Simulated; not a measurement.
# BH (triplet): inputs that go wrong at distance B1–H2 = 2.674 Å

2 inputs are run for BH (triplet) as typed; the log has to tell whether the result can be used and what must change.

Computed with an electronic-structure code, Gaussian basis. Level: the settings change from run to run.

17 further runs of the same task are left out: 10 that didn't finish, 7 set aside as unsound or not needed.

### Step 1. What is computed

The geometry derives from a PBE0/def2-TZVP stationary point (not a proven minimum). One bond is set to the value named and the two fragments are kept rigid.

2 atoms, charge 0, spin multiplicity 3.

Atoms are counted from 1 here; the program's logs count them from 0.

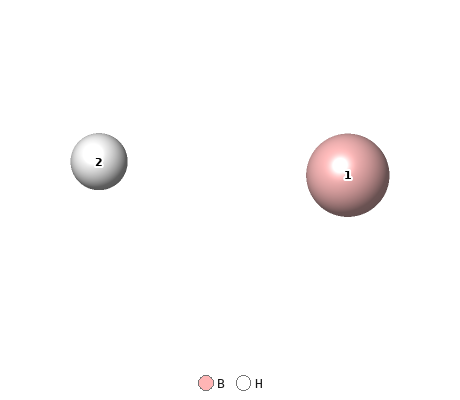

The geometry (boron pink, hydrogen white); atoms are numbered from 1 in the order of the file.

As a file:

```xyz
2
charge 0, multiplicity 3
B     0.00000    0.00000    0.00000
H     0.00000    0.00000    2.67400
```

### Step 2. Attempt 1

Input file in.yaml:

```yaml
crystal:
  periodic: [false, false, false]
  atoms:
    - {symbol: B, position_ang: [0.000000, 0.000000, 0.000000]}
    - {symbol: H, position_ang: [0.000000, 0.000000, 2.674000]}
basis:
  gaussian: {orbitals: STO-3G, fitting: {mean_field: def2-universal-jkfit}}
magnetization: {spin_polarized: false, initial_magnetization: 2}
correlation: {method: fic_mrcisd_q, electrons: valence}
scf: {lower_state_search: full}
output: {forces: true}
```

On the command line:

```console
> dft run in.yaml --threads 1 --pin off --events-out ev --progress --plain --max-ram 2393MiB
```

Log:

```text
Error: this correlation method needs an active space: name one as the reference
```

Wall time 0.03 s (1 thread of Arm Neoverse N1, shared host).

Diagnosis: The run was refused. This method needs an active space and has none. Cure: add an active_space block.

### Step 3. Attempt 2

Input file in.yaml:

```yaml
crystal:
  periodic: [false, false, false]
  atoms:
    - {symbol: B, position_ang: [0.000000, 0.000000, 0.000000]}
    - {symbol: H, position_ang: [0.000000, 0.000000, 2.674000]}
basis:
  gaussian: {orbitals: def2-mTZVP}
magnetization: {spin_polarized: false, initial_magnetization: 2}
correlation: {active_space: {window: {electrons: 4, orbitals: 4}, states: [{multiplicity: 3, weights: [1, 1, 1, 1, 1, 1, 1, 1, 1, 1, 1, 1, 1, 1, 1, 1, 1, 1, 1, 1, 1, 1, 1, 1, 1, 1, 1, 1, 1, 1]}]}}
```

Launched as before.

Log:

```text
Functional definition: HF
  name "HF"
  cite "Fock, Z. Phys. 61, 126 (1930) doi:10.1007/BF01340294"
  parent pbe
  exchange = exact_x
  correlation = 0
351 factors; integrals over basis functions are off by at most 1.4e-7 eV
mean field evaluation 1: about -680.0093 eV, gradient 6.1e0 eV
mean field evaluation 2: about -680.0097 eV, gradient 6.1e0 eV
mean field evaluation 4: about -681.0273 eV, gradient 7.0e-1 eV
mean field evaluation 8: about -681.0271 eV, gradient 7.1e-4 eV
mean field evaluation 16: about -681.0271 eV, gradient 2.1e-3 eV
mean field evaluation 32: about -680.7855 eV, gradient 1.9e-1 eV
mean field evaluation 64: about -681.0241 eV, gradient 6.8e-1 eV
mean field -681.02705255 eV, -25.0272825645 hartree, gradient 5.1e-6 eV, S^2 2.000000; 9 other end points of the search recorded, 0 dependent functions left out
reference -681.02705255 eV, -25.0272825645 hartree; 4, 2 occupied and 18, 20 virtual orbitals, 351 factors
Error: 30 states are sought, and the space of determinants holds 15 states of this symmetry and spin
```

Wall time 0.24 s (1 thread of Arm Neoverse N1, shared host).

What is wrong: The run stopped with an error. The list of states asked for (weights, spin or count) can't be met. Fix: mend what the message names.

### Step 4. Summary

```
attempt                   level                ended                                                               cause    time
      1   'fic_mrcisd_q'/STO-3G              refused                      this method needs an active space and has none  0.03 s
      2  CASSCF(4,4)/def2-mTZVP  stopped by an error  the list of states asked for (weights, spin or count) can't be met  0.24 s
```

1 refused, 1 stopped by an error.
